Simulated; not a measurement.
**YGa7N8 (charge +1): single-point calculation**

YGa7N8 (defect cell, 16 atoms in the cell, total charge +1), computed with DFT, PBE, plane waves, PAW, spin-polarised.

The structure derives from a Materials Project entry. Figures and captions count atoms from 1; the log counts them from 0 in places.

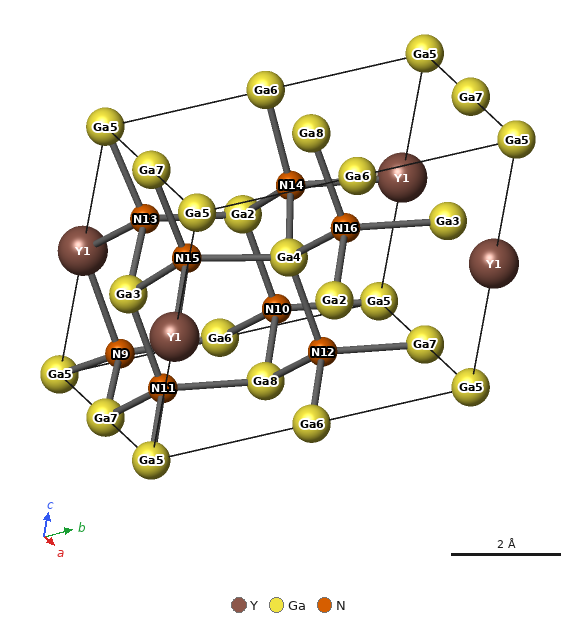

*The structure as given in the input (ball-and-stick view of the cell of the calculation, seen slightly off an axis; atoms are numbered from 1 in the order of the input).*

### Input file
```yaml
crystal:
  lattice:
    - [0.0, 4.5484769843, -4.5484769843]
    - [4.5484769843, 4.5484769843, 0.0]
    - [4.5484769843, 0.0, -4.5484769843]
  atoms:
    - { symbol: "Y", position: [0.0, 0.0, 0.5], spin: 0.2 }
    - { symbol: Ga, position: [-0.0010044583, 0.5010044583, 0.4989955417] }
    - { symbol: Ga, position: [0.5010044583, -0.0010044583, 0.4989955417] }
    - { symbol: Ga, position: [0.5010044583, 0.5010044583, 0.4989955417] }
    - { symbol: Ga, position: [-0.0010044583, -0.0010044583, 1.0010044583] }
    - { symbol: Ga, position: [-0.0010044583, 0.5010044583, 1.0010044583] }
    - { symbol: Ga, position: [0.5010044583, -0.0010044583, 1.0010044583] }
    - { symbol: Ga, position: [0.5, 0.5, 1.0] }
    - { symbol: "N", position: [0.1359546465, 0.1359546465, 0.0921360606], spin: 0.2 }
    - { symbol: "N", position: [0.1249650993, 0.6250116336, 0.1250116336] }
    - { symbol: "N", position: [0.6250116336, 0.1249650993, 0.1250116336] }
    - { symbol: "N", position: [0.6250116336, 0.6250116336, 0.1250116336] }
    - { symbol: "N", position: [0.1359546465, 0.1359546465, 0.6359546465], spin: 0.2 }
    - { symbol: "N", position: [0.1359546465, 0.5921360606, 0.6359546465], spin: 0.2 }
    - { symbol: "N", position: [0.5921360606, 0.1359546465, 0.6359546465], spin: 0.2 }
    - { symbol: "N", position: [0.6250116336, 0.6250116336, 0.6249650993] }
  host:
    lattice:
      - [0.0, 2.2742384922, 2.2742384922]
      - [2.2742384922, 0.0, 2.2742384922]
      - [2.2742384922, 2.2742384922, 0.0]
    atoms:
      - { symbol: Ga, position: [0.0, 0.0, 0.0] }
      - { symbol: "N", position: [0.75, 0.75, 0.75] }
total_charge: 1
basis:
  ecutwfc: 420
  xc_grid: 2
kpoints:
  mp_grid: { grid: [3, 3, 3], shift: [0.0, 0.0, 0.0] }
hamiltonian:
  xc: pbe
scf:
  occupations: { method: gaussian, width: 0.01 }
  lower_state_search: light
output:
  forces: true
  eigenvalues: true
magnetization:
  spin_polarized: true
```

Launched with:
```bash
dft run input.yaml --threads 4 --pin off --max-ram 8192MiB --backend cpu --events-out ev --progress --plain --runs-dir out
```

### The program's output
```
Engine: dft, aarch64-unknown-linux-gnu
Pseudopotentials: kind: paw
Pseudopotential: Y, paw, valence charge 11, recommended cutoff 420 eV (normal), Y.paw
Pseudopotential: Ga, paw, valence charge 13, recommended cutoff 420 eV (normal), Ga.paw
Pseudopotential: N, paw, valence charge 5, recommended cutoff 420 eV (normal), N.paw
Functional definition: PBE
  parameter kappa = 0.804
  parameter beta = 0.06672455060314922
  exchange = pbe_x(kappa = kappa, mu = beta*pi^2/3)
  correlation = pbe_c(beta = beta)
Crystal: 16 atoms, lattice volume = 188.204 Å³
Basis set: ecut = 420 eV, 3695 PW (Γ), exchange–correlation on 90×90×90 points (8 copies of the dense FFT grid, shifted against one another)
Bands: 87, of which v1, the nominal top of the filled ones, is band 71 counted from 1 (70 counted from 0)
Symmetry: 24 space group operations
Space group: F-43m (ITA 216), of the structure as read, at distance tolerance 5.7e-5 Å
Magnetic group: BNS 216.74 (UNI 1576), of the structure as read, at distance tolerance 5.7e-5 Å
k-points: 4 of 27 (time reversal used)
Non-local potential: Y, projectors of the file, l = 0: 3, l = 1: 2, l = 2: 2, l = 3: 1
Non-local potential: Ga, projectors of the file, l = 0: 2, l = 1: 2, l = 2: 3, l = 3: 1
Non-local potential: N, projectors of the file, l = 0: 2, l = 1: 2, l = 2: 1
PAW form: soft (Blöchl's): semilocal exchange-correlation on the pseudo side does not see the compensation charge
PAW one-centre angular grid: Y, 590 points (default); XC on 64 Gauss nodes
PAW one-centre angular grid: Ga, 590 points (default); XC on 64 Gauss nodes
PAW one-centre angular grid: N, 110 points (default); XC on 64 Gauss nodes
Initial density: superposition of atomic densities (chi_scale 0.1, normalization cell, long waves kept (reshape's long-wave potential 0.02 eV rms))
Starting moments: Σ|m| = 1 μB on 5 of 16 sites
Initial wavefunctions: pseudopotential atomic-orbital guess
Functional: x = pbe(κ = 0.804, μ = 0.2195149727645171), c = pbe(β = 0.06672455060314922)
SCF iter   1: F=—  HF=-33407.378842 eV  |F-HF|=—  |Δ(HF+E_count)|=         —  Δρ=5.24e-2 (↑5.24e-2 ↓5.05e-2)  dr2=1.85e1  dr2_m=5.17e-2  M=1.000 μB ∫|m|=1.035 μB  β_m=0.30  ethr=3.10e-3  ⟨swp⟩=6.2  Hψ=2568  notcnv=0
Mixer restart at iter 1: flushing history
preconditioner: auto → Resta (q_TF=auto, 2.600 Å⁻¹)  ε∞=4.6  [insulator: Δε(μ)=0.080 eV  Ē_g=16.822 eV  σ=0.010 eV  W_gap=0.75  n_scr=58 (ndim 8)  ℏωp=31.9 eV  f_vac=0.000  D(μ)=19.97/eV (n_scr^D=282)  ε∞_Penn≈4.6]
spin=Collinear: Resta preconditioning applied to the charge; magnetization (m = ρ↑ − ρ↓) channel mixes plain (no charge-response kernel on spin).
SCF iter   2: F=—  HF=-33410.652065 eV  |F-HF|=—  |Δ(HF+E_count)|=    3.27e0  Δρ=3.30e-2 (↑3.30e-2 ↓3.09e-2)  dr2=6.78e0  dr2_m=2.33e-2  M=1.000 μB ∫|m|=1.036 μB  β_m=0.49  ethr=3.10e-3  ⟨swp⟩=3.4  Hψ=1331  notcnv=0  defer=68
SCF iter   3: F=—  HF=-33417.931500 eV  |F-HF|=—  |Δ(HF+E_count)|=    7.28e0  Δρ=1.31e-2 (↑1.20e-2 ↓1.31e-2)  dr2=1.49e0  dr2_m=5.11e-3  M=0.947 μB ∫|m|=1.002 μB  β_m=0.72  ethr=3.10e-3  ⟨swp⟩=3.0  Hψ=1049  notcnv=0  defer=68
SCF iter   4: F=—  HF=-33418.764825 eV  |F-HF|=—  |Δ(HF+E_count)|=   8.33e-1  Δρ=5.09e-3 (↑4.52e-3 ↓5.09e-3)  dr2=1.20e-1  dr2_m=1.43e-3  M=1.000 μB ∫|m|=1.075 μB  β_m=0.84  ethr=1.05e-3  ⟨swp⟩=2.9  Hψ=1371  notcnv=0  defer=80
SCF iter   5: F=—  HF=-33418.856881 eV  |F-HF|=—  |Δ(HF+E_count)|=   9.21e-2  Δρ=1.41e-3 (↑1.41e-3 ↓1.40e-3)  dr2=1.77e-2  dr2_m=2.92e-5  M=1.000 μB ∫|m|=1.083 μB  β_m=0.80  ethr=8.55e-5  ⟨swp⟩=2.1  Hψ=1304  notcnv=0  defer=80
SCF iter   6: F=—  HF=-33418.854727 eV  |F-HF|=—  |Δ(HF+E_count)|=   2.15e-3  Δρ=1.02e-3 (↑7.87e-4 ↓1.02e-3)  dr2=4.18e-3  dr2_m=2.30e-4  M=1.000 μB ∫|m|=1.088 μB  β_m=0.71  ethr=1.26e-5  ⟨swp⟩=3.0  Hψ=1305  notcnv=0  defer=80
SCF iter   7: F=—  HF=-33418.853346 eV  |F-HF|=—  |Δ(HF+E_count)|=   1.38e-3  Δρ=3.67e-4 (↑2.68e-4 ↓3.67e-4)  dr2=7.02e-4  dr2_m=2.55e-5  M=1.000 μB ∫|m|=1.086 μB  β_m=0.78  ethr=2.96e-6  ⟨swp⟩=2.0  Hψ=1274  notcnv=0  defer=80
SCF iter   8: F=—  HF=-33418.853908 eV  |F-HF|=—  |Δ(HF+E_count)|=   5.62e-4  Δρ=7.78e-5 (↑7.27e-5 ↓7.78e-5)  dr2=4.26e-5  dr2_m=7.54e-7  M=1.000 μB ∫|m|=1.085 μB  β_m=0.85  ethr=4.98e-7  ⟨swp⟩=2.0  Hψ=1010  notcnv=0  defer=80
SCF iter   9: F=—  HF=-33418.853946 eV  |F-HF|=—  |Δ(HF+E_count)|=   3.89e-5  Δρ=6.79e-5 (↑2.24e-5 ↓6.79e-5)  dr2=1.57e-5  dr2_m=1.80e-6  M=1.000 μB ∫|m|=1.085 μB  β_m=0.73  ethr=3.02e-8  ⟨swp⟩=2.0  Hψ=1229  notcnv=0  defer=80
SCF iter  10: F=—  HF=-33418.853946 eV  |F-HF|=—  |Δ(HF+E_count)|=   6.60e-7  Δρ=2.13e-5 (↑9.45e-6 ↓2.13e-5)  dr2=1.30e-6  dr2_m=2.01e-7  M=1.000 μB ∫|m|=1.085 μB  β_m=0.78  ethr=1.11e-8  ⟨swp⟩=2.0  Hψ=1190  notcnv=0  defer=80
SCF iter  11: F=—  HF=-33418.853946 eV  |F-HF|=—  |Δ(HF+E_count)|=   4.70e-7  Δρ=1.89e-5 (↑6.36e-6 ↓1.89e-5)  dr2=1.57e-6  dr2_m=9.23e-8  M=1.000 μB ∫|m|=1.085 μB  β_m=0.78  ethr=9.23e-10  ⟨swp⟩=2.0  Hψ=1229  notcnv=0  defer=80
SCF iter  12: F=—  HF=-33418.853946 eV  |F-HF|=—  |Δ(HF+E_count)|=   7.57e-9  Δρ=3.00e-6 (↑1.43e-6 ↓3.00e-6)  dr2=3.91e-8  dr2_m=2.26e-9  M=1.000 μB ∫|m|=1.085 μB  β_m=0.89  ethr=9.23e-10  ⟨swp⟩=2.0  Hψ=1068  notcnv=0  defer=80
SCF iter  13: F=-33418.853946 eV  HF=-33418.853946 eV  |F-HF|=2.47e-10  |Δ(HF+E_count)|=   1.57e-8  Δρ=5.47e-7 (↑4.04e-7 ↓5.47e-7)  dr2=1.55e-9  dr2_m=1.79e-10  M=1.000 μB ∫|m|=1.085 μB  ethr=2.77e-11  ⟨swp⟩=9.0  Hψ=2830  notcnv=0
SCF 1 converged in 13 iterations: F = -33418.853946 eV  dr2 = 1.55e-9
  greatest PAW one-centre occupation: 0.995 electrons in one spin orbital (limit 2), on the Ga atom at site 1 (counted from 0), in its partial waves of l = 2
```

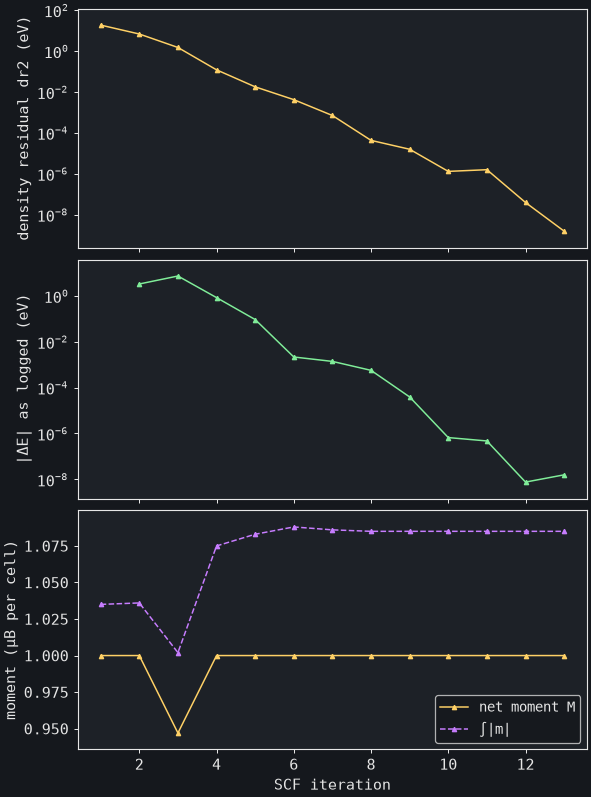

*Convergence of the self-consistent field: density residual dr2, size of the energy change and magnetic moment against the SCF iteration.*

The residual falls almost steadily, with no more than small rises. The net moment stays at 1.0 μB per cell.

```
SCF converged after 13 iterations
Magnetization: 1.0000 μB (71.0000 up, 70.0000 down)
Absolute magnetization: 1.0867 μB (∫|ρ↑−ρ↓|, with the PAW one-centre terms)
Spin contamination: 0.0023 ħ² per cell (⟨S²⟩ above its minimum at these occupations)
Per-site moments (μB) at R_I (Å): [(0.04052823840244567, 0.8836385051768085), (0.0029424142636157342, 0.7939914642591615), (0.002942414263615652, 0.7939914642591615), (0.002942414263615705, 0.7939914642591615), (0.0029424142636156453, 0.7939914642591615), (0.0029424142636157646, 0.7939914642591616), (0.0029424142636155356, 0.7939914642591616), (0.0013695002677788037, 0.8125142897726322), (0.15912440117061924, 0.7939914642591616), (0.03013921105218753, 0.810242888153178), (0.030139211052187635, 0.810242888153178), (0.030139211052187507, 0.8102428881531784), (0.15912440117061896, 0.7939914642591615), (0.15912440117061893, 0.7939914642591615), (0.1591244011706192, 0.7939914642591615), (0.030139211052187507, 0.8102428881531781)]
Free energy (F): -33418.853946 eV
Harris-Foulkes:  -33418.853946 eV  (|F-HF|=2.47e-10)
Internal energy: -33418.853338 eV  (E = F + TS)
E sigma→0 (E₀):  -33418.853642 eV
Entropy (-TS):   -0.000608 eV (-0.038 meV/atom)
Fermi energy:    9.772565 eV
--- Per-component energies (eV) ---
  E_band       = -75.353249
  E_kinetic    = 2162.226067
  E_local      = -14507.826210  (includes V_loc(G=0)·N_el)
  E_nonlocal   = 3415.132858
  E_hartree    = 6597.264592
  E_xc         = -1129.013832
  E_vxc        = -1206.766557  (∫ρ·V_xc dr)
  E_paw        = -17793.959862  (= ΣΔE_a)
  E_vpaw       = -3132.649549  (= ΣTr[D̂ρ^β])
  E_aug_tail   = 0.000215  (compensation charges beyond the density's cutoff)
  E_ewald      = -12162.677165
  E_smearing   = -0.000608  (= −TS)
  E_closure    = 0.000000  (closes the sum)
  E_deformation_potential = 18.691102  (in the stress; not in F)
  Σ components = -33418.853946   (vs F -33418.853946, Δ=0.00e0)
--- Forces (eV/Å), atoms counted from 1 ---
  atom   1  Y      0.00000000     0.00000000     0.00000000
  atom   2  Ga     0.00000000    -0.00000000    -0.00816473
  atom   3  Ga     0.00816473     0.00000000    -0.00000000
  atom   4  Ga     0.00000000    -0.00816473    -0.00000000
  atom   5  Ga     0.00000000     0.00816473    -0.00000000
  atom   6  Ga    -0.00816473     0.00000000    -0.00000000
  atom   7  Ga     0.00000000     0.00000000     0.00816473
  atom   8  Ga     0.00000000     0.00000000    -0.00000000
  atom   9  N     -0.01452940     0.01452940     0.01452940
  atom  10  N     -0.00658315     0.00658315    -0.00658315
  atom  11  N      0.00658315     0.00658315     0.00658315
  atom  12  N     -0.00658315    -0.00658315     0.00658315
  atom  13  N      0.01452940     0.01452940    -0.01452940
  atom  14  N     -0.01452940    -0.01452940    -0.01452940
  atom  15  N      0.01452940    -0.01452940     0.01452940
  atom  16  N      0.00658315    -0.00658315    -0.00658315
  max |Σ_I F_I| component: 4.34e-16 eV/Å
--- Band table (eV; the first three rows and the last of 8) ---
  k-point 0 ↑: bands = ["-29.9347", "-10.4942", "-10.4942", "-10.4942", "-5.6867", "-4.8689", "-4.8689", "-4.8689", "-4.8550", "-4.6138", "-4.6138", "-4.6138", "-3.3938", "-3.3938", "-3.3938", "-3.3779", "-3.3779", "-3.3779", "-3.3342", "-3.3342", "-3.3119", "-3.2889", "-3.2889", "-3.2217", "-3.2217", "-3.2217", "-3.1511", "-3.1511", "-3.1511", "-3.0890", "-3.0890", "-3.0890", "-3.0882", "-3.0882", "-3.0746", "-3.0585", "-3.0585", "-3.0585", "-3.0076", "-3.0076", "-1.9172", "-1.8873", "-1.8873", "-1.8873", "-1.4193", "-1.4193", "-1.4193", "3.3092", "3.3092", "3.3092", "3.4730", "3.6198", "3.6198", "6.6298", "7.2186", "7.2186", "7.2186", "7.6758", "7.6758", "7.6758", "8.6211", "8.6211", "8.9120", "8.9120", "8.9120", "8.9511", "8.9511", "8.9511", "9.6880", "9.6880", "9.6880", "11.6324", "13.3240", "13.3240", "13.3240", "14.4898", "14.4898", "14.4898", "14.7119", "14.7119", "15.5266", "17.6657", "17.6657", "17.9999", "17.9999", "17.9999", "18.5183"]
  k-point 1 ↑: bands = ["-29.9347", "-10.5139", "-10.4979", "-10.4979", "-5.3979", "-4.9779", "-4.8406", "-4.8406", "-4.8060", "-4.6329", "-4.5957", "-4.5957", "-3.3851", "-3.3851", "-3.3630", "-3.3630", "-3.3283", "-3.3119", "-3.3119", "-3.3061", "-3.2748", "-3.2748", "-3.2479", "-3.2208", "-3.2101", "-3.2101", "-3.1952", "-3.1952", "-3.1920", "-3.1379", "-3.1379", "-3.1217", "-3.0959", "-3.0951", "-3.0951", "-3.0823", "-3.0746", "-3.0746", "-3.0227", "-3.0227", "-2.6268", "-1.8277", "-1.8244", "-1.8244", "-1.5687", "-1.5687", "-1.4673", "3.6897", "3.6897", "3.8856", "4.0827", "4.0827", "4.6364", "6.4697", "6.6106", "6.6106", "6.9091", "7.5071", "7.5071", "7.5975", "7.6573", "7.7936", "7.7936", "8.4618", "8.6426", "8.6426", "9.1036", "9.1036", "9.1142", "9.5776", "9.5776", "13.1099", "13.9986", "14.1483", "14.1483", "14.5889", "15.1477", "15.1477", "15.8192", "15.8192", "16.1989", "17.1948", "17.2361", "17.2361", "17.9991", "17.9991", "18.3508"]
  k-point 2 ↑: bands = ["-29.9346", "-10.5145", "-10.5021", "-10.5021", "-5.3096", "-4.9082", "-4.8505", "-4.8505", "-4.8222", "-4.6748", "-4.5801", "-4.5801", "-3.3754", "-3.3754", "-3.3377", "-3.3359", "-3.3359", "-3.3260", "-3.3120", "-3.3084", "-3.2733", "-3.2631", "-3.2352", "-3.2352", "-3.2174", "-3.2174", "-3.2109", "-3.2056", "-3.1522", "-3.1305", "-3.1305", "-3.1262", "-3.1107", "-3.0997", "-3.0961", "-3.0961", "-3.0919", "-3.0758", "-3.0411", "-3.0330", "-2.4299", "-2.2399", "-2.0309", "-2.0309", "-1.7054", "-1.2709", "-1.2709", "3.9465", "4.0525", "4.0525", "4.1134", "4.3518", "4.8663", "6.3934", "6.4633", "6.7475", "6.7475", "7.0296", "7.0681", "7.4120", "7.4120", "7.6834", "8.0869", "8.0869", "8.6270", "8.8214", "8.8688", "8.8775", "8.8775", "9.5560", "9.5560", "13.6741", "13.9352", "14.6880", "14.6880", "15.0029", "15.7607", "15.7607", "15.7829", "15.9257", "16.4297", "16.6954", "17.3420", "17.4334", "17.4334", "18.1974", "18.4007"]
  k-point 3 ↓: bands = ["-29.8867", "-10.4487", "-10.4397", "-10.4336", "-5.0597", "-4.9431", "-4.8577", "-4.8027", "-4.6723", "-4.5497", "-4.4600", "-4.4569", "-3.3687", "-3.3630", "-3.3364", "-3.3266", "-3.3093", "-3.2962", "-3.2815", "-3.2771", "-3.2738", "-3.2503", "-3.2383", "-3.2352", "-3.2190", "-3.2060", "-3.1978", "-3.1802", "-3.1722", "-3.1379", "-3.1372", "-3.1255", "-3.1163", "-3.1131", "-3.1003", "-3.0963", "-3.0638", "-3.0438", "-3.0402", "-2.9313", "-2.7195", "-2.5530", "-1.8937", "-1.8536", "-1.3483", "-1.3206", "-1.2680", "4.0685", "4.1701", "4.4587", "4.4953", "5.2436", "5.4262", "5.7017", "6.1893", "6.2080", "6.5341", "7.1937", "7.2245", "7.4788", "7.6694", "7.8740", "7.9462", "8.2479", "8.2920", "8.3805", "8.4900", "9.3058", "9.5240", "9.7613", "9.8608", "14.2215", "14.6090", "14.9124", "15.0297", "15.0676", "15.5449", "15.7027", "16.0272", "16.6405", "16.7202", "17.4238", "17.4451", "17.5429", "17.7477", "17.7963", "18.1716"]
```

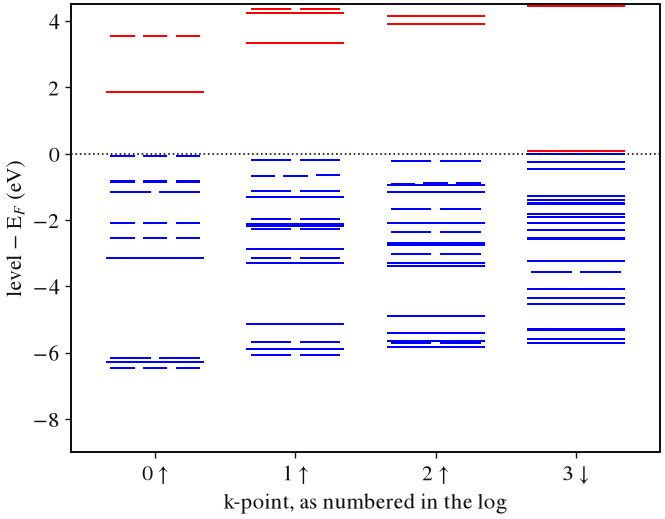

*Kohn–Sham levels near the Fermi level (dotted) at the few k-points that the log prints; levels within 0.02 eV of each other stand side by side.*

The system is metallic on the full mesh.

### Results in brief

```json
{"quantity": "outcome", "value": "converged"}
{"quantity": "electrons treated", "value": "141"}
{"quantity": "free energy", "value": "−33418.8539 eV"}
{"quantity": "Fermi energy", "value": "9.773 eV"}
{"quantity": "gap on the k-point mesh", "value": "none (metallic)"}
{"quantity": "net moment of the cell", "value": "1.00 μB"}
{"quantity": "integrated absolute moment", "value": "1.09 μB"}
{"quantity": "largest force (length of the vector)", "value": "0.025 eV/Å"}
{"quantity": "hardware", "value": "4 threads of Arm Neoverse V1, 24 GiB of memory available, shared host"}
{"quantity": "wall time", "value": "6.8 s (CPU time 23 s)"}
{"quantity": "peak memory", "value": "0.68 GiB"}
```

### Remarks

Settings chosen away from the usual ones: scf.lower_state_search set to light.
